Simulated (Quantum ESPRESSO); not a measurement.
# Computing U for Cr in TlCrTe2

Aim: a Hubbard U for Cr in TlCrTe2 from linear response.

Method: functionals named at each step; plane waves, U on orthogonalised atomic orbitals unless named otherwise, collinear spin, no spin–orbit coupling, in Quantum ESPRESSO 7.5.

## Step 1: The structure

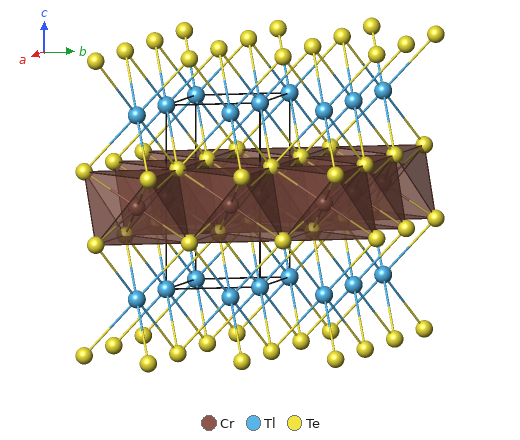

The starting structure, seen slightly off an axis (chromium brown, thallium blue, tellurium yellow). 2×2×1 cells are drawn. Some periodic images of atoms are drawn too.

The cell comes from a database of computed structures, and need not be the one that the compound takes in experiment.

## Step 2: Choosing the state

The response depends on the magnetic state, so a state is chosen first, with a typed U.

2 starts were run under PBE with U = 3.32 eV on Cr d, ortho-atomic projectors, Quantum ESPRESSO with GBRV potentials; the lowest per atom is taken, and its run is shown. Energies are taken at zero occupation width.

File pw.in:

```
&control
  calculation = 'scf'
  prefix = 'pw'
  outdir = './tmp/'
  pseudo_dir = './pseudo/'
  verbosity = 'low'
/
&system
  ibrav = 0
  nat = 4
  ntyp = 3
  ecutwfc = 45
  ecutrho = 360
  nbnd = 30
  occupations = 'smearing'
  smearing = 'fd'
  degauss = 0.00367493
  nspin = 2
  starting_magnetization(1) = 0.2143
/
&electrons
  conv_thr = 1.0e-08
  electron_maxstep = 120
  mixing_beta = 0.3
  mixing_mode = 'plain'
/
ATOMIC_SPECIES
  Cr 51.9961 Cr.upf
  Tl 204.3800 Tl.upf
  Te 127.6000 Te.upf
CELL_PARAMETERS angstrom
  4.10983299 0.00000000 0.00000000
  -2.05491650 3.55921978 0.00000000
  0.00000000 0.00000000 7.94888338
ATOMIC_POSITIONS crystal
  Cr 0.00000000 0.00000000 0.50000000
  Tl 0.00000000 0.00000000 0.00000000
  Te 0.66666667 0.33333333 0.68330262
  Te 0.33333333 0.66666667 0.31669738
K_POINTS automatic
  6 6 3 0 0 0
HUBBARD {ortho-atomic}
U Cr-3d 3.32
```

Started as:

```bash
$ OMP_NUM_THREADS=1 mpirun -n 4 pw.x -nk 4 -in pw.in > pw.out
```

What it wrote:

```text
Program PWSCF v.7.5 starts
[...]
unit-cell volume          =     784.6603 (a.u.)^3
     number of atoms/cell      =            4
[...]
number of electrons       =        39.00
     number of Kohn-Sham states=           30
     kinetic-energy cutoff     =      45.0000  Ry
     charge density cutoff     =     360.0000  Ry
     scf convergence threshold =      1.0E-08
[...]
Exchange-correlation= SLA  PW   PBE  PBE
[...]
Hubbard projectors: ortho-atomic
     Hubbard parameters of DFT+U (Dudarev formulation) in eV:
[...]
atomic species   magnetization
[...]
12 Sym. Ops., with inversion, found
[...]
number of k points=    17  Fermi-Dirac smearing, width (Ry)=  0.0037
[...]
Number of occupied Hubbard levels =    3.4000
     Atomic wfc used for Hubbard projectors are orthogonalized
[...]
iteration #  1     ecut=    45.00 Ry     beta= 0.30
[...]
Number of occupied Hubbard levels =    5.4982
[...]
total energy              =    -372.36701973 Ry
     estimated scf accuracy    <       3.28508290 Ry
     total magnetization       =     3.78 Bohr mag/cell
     absolute magnetization    =     4.21 Bohr mag/cell
     iteration #  2     ecut=    45.00 Ry     beta= 0.30
[...]
total energy              =    -372.38773894 Ry
     estimated scf accuracy    <       7.83005956 Ry
[...]
------ SPIN DOWN ----------
[...]
k = 0.0000-0.5774 0.0000 (  3994 PWs)   bands (ev):
[...]
k = 0.0000-0.5774 0.1723 (  4004 PWs)   bands (ev):
[...]
k = 0.3333 0.5774 0.0000 (  4038 PWs)   bands (ev):
[...]
k = 0.3333 0.5774 0.1723 (  3996 PWs)   bands (ev):
[...]
k = 0.0000 0.1925-0.1723 (  4014 PWs)   bands (ev):
[...]
k = 0.0000 0.3849-0.1723 (  4002 PWs)   bands (ev):
[...]
12.0978  12.7958  13.1506  14.1521  15.7192  15.7255
          k =-0.1667 0.4811-0.1723 (  3995 PWs)   bands (ev):
[...]
-3.4835  -3.0205  -2.6629   1.9707   3.3289   4.3280   5.0561   5.6407
     6.1763   6.7254   8.7260  10.1804  10.5894  11.2021  11.4390  11.9237
    11.9851  12.4549  13.7683  14.4096  15.1166  16.2816
     the Fermi energy is     7.8486 ev
!    total energy              =    -373.41256231 Ry
     estimated scf accuracy    <          4.9E-09 Ry
     smearing contrib. (-TS)   =      -0.00085044 Ry
     internal energy E=F+TS    =    -373.41171187 Ry
     The total energy is F=E-TS. E is the sum of the following terms:
     one-electron contribution =    -165.02495993 Ry
     hartree contribution      =     101.35395722 Ry
     xc contribution           =    -113.64762632 Ry
     ewald contribution        =    -196.19706883 Ry
     Hubbard energy            =       0.10398599 Ry
     total magnetization       =     3.14 Bohr mag/cell
     absolute magnetization    =     4.64 Bohr mag/cell
     convergence has been achieved in  13 iterations
=------------------------------------------------------------------------------=
   JOB DONE.
=------------------------------------------------------------------------------=
```

It took 38 s on 4 MPI ranks of Arm Neoverse V1, shared host; peak memory 0.73 GiB.

```
                     start  atoms        final state  energy (meV an atom)
                parallel +      4      ferromagnetic                   0.0
compensated q=(0,1/2,0) +−      8  antiferromagnetic                  18.1
```

Spin moment in the sphere by atom:

```
atom  spin moment in the sphere (μB)
 Cr1                            3.57
 Tl2                           -0.03
 Te3                           -0.21
 Te4                           -0.21
```

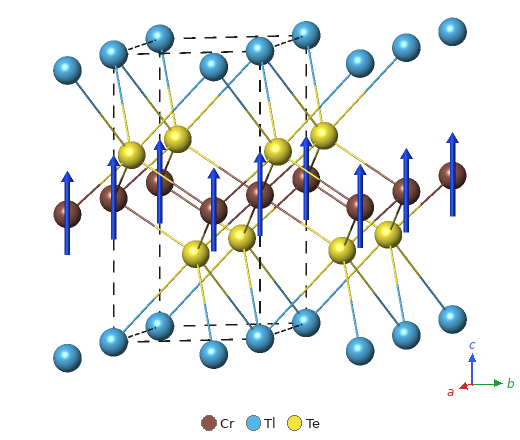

Spin moment in the sphere as arrows, the longest 3.57 μB. Up and down stand for the sign. Arrows give size and sign along the axis of quantisation, drawn up and down the page. Bonds to atoms that aren't drawn are left out. 2×2×1 cells are drawn. Some periodic images of atoms are drawn too.

## Step 3: Reference state for the response (PBE, q = 0 alone, QE, GBRV)

The response needs a tightly converged ground state with the Hubbard machinery on and a vanishing or chosen U.

The potential files are GBRV's for PBE; pw.x takes the functional from them.

Changes to pw.in since step 2:

```diff
@@ -13,3 +13,3 @@
   ecutrho = 360
-  nbnd = 30
+  nbnd = 31
   occupations = 'smearing'
@@ -18,6 +18,6 @@
   nspin = 2
-  starting_magnetization(1) = 0.2143
+  starting_magnetization(1) = 0.2786
 /
 &electrons
-  conv_thr = 1.0e-08
+  conv_thr = 1.0e-11
   electron_maxstep = 120
@@ -40,4 +40,4 @@
 K_POINTS automatic
-  6 6 3 0 0 0
+  5 5 2 0 0 0
 HUBBARD {ortho-atomic}
-U Cr-3d 3.32
+U Cr-3d 1e-08
```

What it wrote:

```text
[banner, memory and clock lines left out]
Program PWSCF v.7.5 starts
[...]
unit-cell volume          =     784.6603 (a.u.)^3
     number of atoms/cell      =            4
[...]
number of electrons       =        39.00
     number of Kohn-Sham states=           31
     kinetic-energy cutoff     =      45.0000  Ry
     charge density cutoff     =     360.0000  Ry
     scf convergence threshold =      1.0E-11
[...]
Exchange-correlation= SLA  PW   PBE  PBE
[...]
Hubbard projectors: ortho-atomic
     Hubbard parameters of DFT+U (Dudarev formulation) in eV:
[...]
atomic species   magnetization
[...]
12 Sym. Ops., with inversion, found
[...]
number of k points=    10  Fermi-Dirac smearing, width (Ry)=  0.0037
[...]
Number of occupied Hubbard levels =    3.4000
     Atomic wfc used for Hubbard projectors are orthogonalized
[...]
iteration #  1     ecut=    45.00 Ry     beta= 0.30
[...]
Number of occupied Hubbard levels =    6.4504
[...]
total energy              =    -371.39835922 Ry
     estimated scf accuracy    <       5.59298586 Ry
     total magnetization       =     2.76 Bohr mag/cell
     absolute magnetization    =     3.10 Bohr mag/cell
     iteration #  2     ecut=    45.00 Ry     beta= 0.30
[...]
total energy              =    -372.24139215 Ry
     estimated scf accuracy    <      19.00499945 Ry
[...]
k = 0.0000 0.2309 0.0000 (  4014 PWs)   bands (ev):
[...]
11.6193  12.3247  12.4891  13.7689  14.6659  14.7523  15.3053
          k = 0.0000 0.2309-0.2585 (  3984 PWs)   bands (ev):
[...]
k = 0.0000 0.4619 0.0000 (  4006 PWs)   bands (ev):
[...]
k = 0.0000 0.4619-0.2585 (  4006 PWs)   bands (ev):
[...]
------ SPIN DOWN ----------
[...]
k = 0.2000 0.3464 0.0000 (  3982 PWs)   bands (ev):
[...]
k = 0.2000 0.3464-0.2585 (  3998 PWs)   bands (ev):
[...]
k = 0.2000 0.5774 0.0000 (  4014 PWs)   bands (ev):
[...]
11.7178  11.7609  13.1979  14.9142  15.0056  15.5714  15.8738
          k = 0.2000 0.5774-0.2585 (  3992 PWs)   bands (ev):
[...]
-3.5021  -2.7416  -2.7273   2.0250   3.2454   4.3972   4.4564   5.9542
     6.0618   6.3217   8.3599   9.3781   9.4577   9.7517  10.0362  10.4113
    11.0107  11.3421  13.8595  14.3538  16.1538  16.7399  16.8552
     the Fermi energy is     7.8867 ev
!    total energy              =    -373.53177762 Ry
     estimated scf accuracy    <          2.4E-12 Ry
     smearing contrib. (-TS)   =      -0.00042192 Ry
     internal energy E=F+TS    =    -373.53135570 Ry
     The total energy is F=E-TS. E is the sum of the following terms:
     one-electron contribution =    -164.92827466 Ry
     hartree contribution      =     101.14457668 Ry
     xc contribution           =    -113.55058888 Ry
     ewald contribution        =    -196.19706883 Ry
     Hubbard energy            =       0.00000000 Ry
     total magnetization       =     3.04 Bohr mag/cell
     absolute magnetization    =     3.86 Bohr mag/cell
     convergence has been achieved in  18 iterations
```

Elapsed: 36 s, on 4 MPI ranks; peak memory 0.87 GiB; 2.4 min of CPU time.

Numbers from this step:

* magnetization: 3.04 μB
* final state: ferromagnetic
* largest moment: 3.134 μB

## Step 4: PBE, q = 0 alone, QE, GBRV

The cheapest recipe shifts the site in the one cell. hp.x does this by perturbation theory on a saved ground state with a vanishing U.

File hp.in:

```
&inputhp
  prefix = 'pw'
  outdir = './tmp/'
  nq1 = 1, nq2 = 1, nq3 = 1
  conv_thr_chi = 1.0e-06
  iverbosity = 2
/
```

Started as:

```bash
$ OMP_NUM_THREADS=1 mpirun -n 4 hp.x -nk 4 -in hp.in > hp.out
```

What it wrote:

```text
[banner, memory and clock lines left out]
Program HP v.7.5 starts
[...]
Calculation of Hubbard parameters using the HP code based on DFPT
[...]
Exchange-correlation= PBE
[...]
unit-cell volume          =      784.6603 (a.u.)^3
     number of atoms/cell      =             4
[...]
Input Hubbard parameters (in eV):
[...]
The grid of q-points ( 1, 1, 1)  (  1 q-points ) :
[...]
Calculation for q #   1 = (   0.0000000   0.0000000   0.0000000 )
[...]
G cutoff =  550.0331  (  90445 G-vectors)     FFT grid: ( 48, 48, 96)
     G cutoff =  275.0166  (  32093 G-vectors)  smooth grid: ( 36, 36, 72)
[...]
Atomic wfc used for the projector on the Hubbard manifold are orthogonalized
[...]
atom #  1   q point #   1   iter #   1
[...]
chi:   1  -0.5311123050
[...]
atom #  1   q point #   1   iter #   2
[...]
chi:   1   0.5956968715   residue:    1.1268091765
[...]
atom #  1   q point #   1   iter #   3
[...]
chi:   1  -0.0714541862   residue:    0.6671510577
[...]
atom #  1   q point #   1   iter #   4
[...]
chi:   1  -0.1311121469   residue:    0.0596579608
[...]
atom #  1   q point #   1   iter #   5
[...]
chi:   1  -0.1253754727   residue:    0.0057366742
[...]
atom #  1   q point #   1   iter #   6
[...]
chi:   1  -0.1246167545   residue:    0.0007587183
[...]
chi:   1  -0.1253042712   residue:    0.0006875167
[...]
atom #  1   q point #   1   iter #  12
[...]
chi:   1  -0.1254345490   residue:    0.0000034602
[...]
atom #  1   q point #   1   iter #  13
[...]
chi:   1  -0.1254358785   residue:    0.0000013295
[...]
atom #  1   q point #   1   iter #  14
[...]
chi:   1  -0.1254353264   residue:    0.0000005520
[...]
CONVERGENCE HAS BEEN REACHED
[...]
q #   1 =  0.000000000   0.000000000   0.000000000
     Post-processing calculation of Hubbard parameters ...
[...]
```

Elapsed: 2 min, on 4 MPI ranks; peak memory 0.96 GiB.

Site by site:

```
               site  electrons  χ₀ (1/eV)  χ (1/eV)  U (eV)
Cr (site 1 of hp.x)      4.553    -0.5311   -0.1254    6.09
```

For Cr the on-site elements alone give 1/χ₀ − 1/χ = 6.09 eV, and the program reports 6.09 eV from the full matrices.

Hubbard_parameters.dat:

```text
=-------------------------------------------------------------------------------=

                                 Hubbard U parameters:

       site n.  type  label  spin  new_type  new_label  manifold  Hubbard U (eV)
         1        1   Cr       1      1         Cr         3d       6.0894

  =-------------------------------------------------------------------------------=

          chi0 matrix :
   -0.531112

          chi matrix :
   -0.125435

        chi0^{-1} matrix :
   -1.882841

        chi^{-1} matrix :
   -7.972236

         Hubbard matrix :
    6.089395
```

U on Cr is 6.09 eV. All images of the site are shifted together here, so the value is not converged.

The response is measured on a state that is ferromagnetic, 3.1 μB.

## Step 5: SCF at the computed U (PBE+U (6.09 eV, computed), QE, GBRV)

A last run at the computed value shows what it does to the state.

Changes to pw.in since step 3:

```diff
@@ -21,3 +21,3 @@
 &electrons
-  conv_thr = 1.0e-11
+  conv_thr = 1.0e-08
   electron_maxstep = 120
@@ -42,2 +42,2 @@
 HUBBARD {ortho-atomic}
-U Cr-3d 1e-08
+U Cr-3d 6.09
```

Started as:

```bash
$ OMP_NUM_THREADS=1 mpirun -n 4 pw.x -nk 4 -in pw.in > pw.out
```

What it wrote:

```text
[banner, memory and clock lines left out]
Program PWSCF v.7.5 starts
[...]
unit-cell volume          =     784.6603 (a.u.)^3
     number of atoms/cell      =            4
[...]
number of electrons       =        39.00
     number of Kohn-Sham states=           31
     kinetic-energy cutoff     =      45.0000  Ry
     charge density cutoff     =     360.0000  Ry
[...]
The total energy is F=E-TS. E is the sum of the following terms:
     one-electron contribution =    -165.30775104 Ry
     hartree contribution      =     101.75205306 Ry
     xc contribution           =    -113.73421454 Ry
     ewald contribution        =    -196.19706883 Ry
     Hubbard energy            =       0.15320474 Ry
     total magnetization       =     3.10 Bohr mag/cell
     absolute magnetization    =     5.22 Bohr mag/cell
     convergence has been achieved in  14 iterations
[key lines of the parts left out:]
!    total energy              =    -373.33450478 Ry
the Fermi energy is     7.7052 ev
```

Wall time 28 s (4 MPI ranks); peak memory 0.87 GiB; 1.9 min of CPU time.

Numbers from this step:

```yaml
magnetization: 3.1 μB
final_state: ferromagnetic
largest_moment: 3.834 μB
```

## Step 6: Reference state for the response (PBE, q-mesh 2×2×1, QE, GBRV)

The response needs a tightly converged ground state with the Hubbard machinery on and a vanishing or chosen U.

Changes to pw.in since step 5:

```diff
@@ -21,3 +21,3 @@
 &electrons
-  conv_thr = 1.0e-08
+  conv_thr = 1.0e-11
   electron_maxstep = 120
@@ -40,4 +40,4 @@
 K_POINTS automatic
-  5 5 2 0 0 0
+  6 6 2 0 0 0
 HUBBARD {ortho-atomic}
-U Cr-3d 6.09
+U Cr-3d 1e-08
```

What it wrote:

```text
[banner, memory and clock lines left out]
Program PWSCF v.7.5 starts
[...]
unit-cell volume          =     784.6603 (a.u.)^3
     number of atoms/cell      =            4
[...]
number of electrons       =        39.00
     number of Kohn-Sham states=           31
     kinetic-energy cutoff     =      45.0000  Ry
     charge density cutoff     =     360.0000  Ry
[...]
The total energy is F=E-TS. E is the sum of the following terms:
     one-electron contribution =    -164.94270788 Ry
     hartree contribution      =     101.15705505 Ry
     xc contribution           =    -113.54915782 Ry
     ewald contribution        =    -196.19706883 Ry
     Hubbard energy            =       0.00000000 Ry
     total magnetization       =     3.06 Bohr mag/cell
     absolute magnetization    =     3.84 Bohr mag/cell
     convergence has been achieved in  18 iterations
[key lines of the parts left out:]
!    total energy              =    -373.53242346 Ry
the Fermi energy is     7.8876 ev
```

Run time: 44 s. Hardware: 4 MPI ranks; peak memory 0.89 GiB.

This step gave:

```
magnetization  : 3.06 μB
final state    : ferromagnetic
largest moment : 3.136 μB
```

## Step 7: PBE, q-mesh 2×2×1, QE, GBRV

A mesh of wavevectors stands for a supercell in which the shifted site is farther from its images. hp.x does this by perturbation theory on a saved ground state with a vanishing U.

File hp.in:

```
&inputhp
  prefix = 'pw'
  outdir = './tmp/'
  nq1 = 2, nq2 = 2, nq3 = 1
  conv_thr_chi = 1.0e-06
  iverbosity = 2
/
```

Started as:

```bash
$ OMP_NUM_THREADS=1 mpirun -n 4 hp.x -nk 4 -in hp.in > hp.out
```

What it wrote:

```text
[banner, memory and clock lines left out]
Program HP v.7.5 starts
[...]
Calculation of Hubbard parameters using the HP code based on DFPT
[...]
Exchange-correlation= PBE
[...]
unit-cell volume          =      784.6603 (a.u.)^3
     number of atoms/cell      =             4
[...]
Input Hubbard parameters (in eV):
[...]
The grid of q-points ( 2, 2, 1)  (  2 q-points ) :
[...]
Calculation for q #   1 = (   0.0000000   0.0000000   0.0000000 )
[...]
G cutoff =  550.0331  (  90445 G-vectors)     FFT grid: ( 48, 48, 96)
     G cutoff =  275.0166  (  32093 G-vectors)  smooth grid: ( 36, 36, 72)
[...]
Atomic wfc used for the projector on the Hubbard manifold are orthogonalized
[...]
atom #  1   q point #   1   iter #   1
[...]
chi:   1  -0.5375545474
[...]
atom #  1   q point #   1   iter #   2
[...]
chi:   1   0.6244605123   residue:    1.1620150598
[...]
atom #  1   q point #   1   iter #   3
[...]
chi:   1  -0.0695513159   residue:    0.6940118283
[...]
chi:   1  -0.1321495092   residue:    0.0625981933
[...]
CONVERGENCE HAS BEEN REACHED
[...]
Calculation for q #   2 = (   0.0000000  -0.5773503   0.0000000 )
[...]
unit-cell volume          =     784.6603 (a.u.)^3
     number of atoms/cell      =            4
[...]
number of electrons       =        39.00
     number of Kohn-Sham states=           31
     kinetic-energy cutoff     =      45.0000  Ry
     charge density cutoff     =     360.0000  Ry
     Exchange-correlation= PBE
[...]
Hubbard projectors: ortho-atomic
     Hubbard parameters of DFT+U (Dudarev formulation) in eV:
[...]
atomic species   magnetization
[...]
12 Sym. Ops., with inversion, found
[...]
number of k points=    52  Fermi-Dirac smearing, width (Ry)=  0.0037
[...]
Number of occupied Hubbard levels =    4.5569
     Atomic wfc used for Hubbard projectors are orthogonalized
[...]
G cutoff =  550.0331  (  90445 G-vectors)     FFT grid: ( 48, 48, 96)
     G cutoff =  275.0166  (  32093 G-vectors)  smooth grid: ( 36, 36, 72)
[...]
Atomic wfc used for the projector on the Hubbard manifold are orthogonalized
[...]
chi:   1  -0.6589362741
[...]
atom #  1   q point #   2   iter #  13
      chi:   1  -0.1265157333   residue:    0.0000020799
[...]
atom #  1   q point #   2   iter #  14
      chi:   1  -0.1265164107   residue:    0.0000006774
[...]
CONVERGENCE HAS BEEN REACHED
[...]
q #   1 =  0.000000000   0.000000000   0.000000000
[...]
q #   2 =  0.000000000  -0.577350268   0.000000000
[...]
Post-processing calculation of Hubbard parameters ...
[...]
```

It took 8.2 min on 4 MPI ranks; peak memory 1 GiB; 33 min of CPU time.

Bare and screened response, and U:

```
               site  electrons  χ₀ (1/eV)  χ (1/eV)  U (eV)
Cr (site 1 of hp.x)      4.557    -0.6286   -0.1265    6.30
```

For Cr the on-site elements alone give 1/χ₀ − 1/χ = 6.31 eV, and the program reports 6.30 eV from the full matrices.

Hubbard_parameters.dat:

```text
=-------------------------------------------------------------------------------=

                                 Hubbard U parameters:

       site n.  type  label  spin  new_type  new_label  manifold  Hubbard U (eV)
         1        1   Cr       1      1         Cr         3d       6.3013

  =-------------------------------------------------------------------------------=

          chi0 matrix :
   -0.628591    0.030345    0.030345    0.030345

    0.030345   -0.628591    0.030345    0.030345

    0.030345    0.030345   -0.628591    0.030345

    0.030345    0.030345    0.030345   -0.628591

          chi matrix :
   -0.126510    0.000007    0.000007    0.000007

    0.000007   -0.126510    0.000007    0.000007

    0.000007    0.000007   -0.126510    0.000007

    0.000007    0.000007    0.000007   -0.126510

        chi0^{-1} matrix :
   -1.603267   -0.085670   -0.085670   -0.085670

   -0.085670   -1.603267   -0.085670   -0.085670

   -0.085670   -0.085670   -1.603267   -0.085670

   -0.085670   -0.085670   -0.085670   -1.603267

        chi^{-1} matrix :
   -7.904539   -0.000426   -0.000426   -0.000426

   -0.000426   -7.904539   -0.000426   -0.000426

   -0.000426   -0.000426   -7.904539   -0.000426

   -0.000426   -0.000426   -0.000426   -7.904539

         Hubbard matrix :
    6.301271   -0.085244   -0.085244   -0.085244

   -0.085244    6.301271   -0.085244   -0.085244

   -0.085244   -0.085244    6.301271   -0.085244

   -0.085244   -0.085244   -0.085244    6.301271
```

U on Cr is 6.30 eV here against 6.09 eV (+3 %) in the run that differs in the way the response is sampled and in its k-mesh (PBE, q = 0 alone, QE, GBRV), at 3.4 times its CPU time (pw.x runs counted).

The response is measured on a state that is ferromagnetic, 3.1 μB.

(Part 1 of 2 ends here.)

[Logs and program files are shortened in this print: banners, set-up blocks, solver, clock and traceback lines can be left out without a mark of their own.]

[Logs are printed without paths, hosts, clocks, repeated set-up lines and the standing remarks that a program may print on its own settings, such as how far it seeks lower states.]

[Hosts, paths, dates, database ids (printed as entryN), source tags and the programs' standing remarks are cut or masked in the printed files.]

[Where a cell is said to come from a database of computed structures, the database is the Materials Project.]
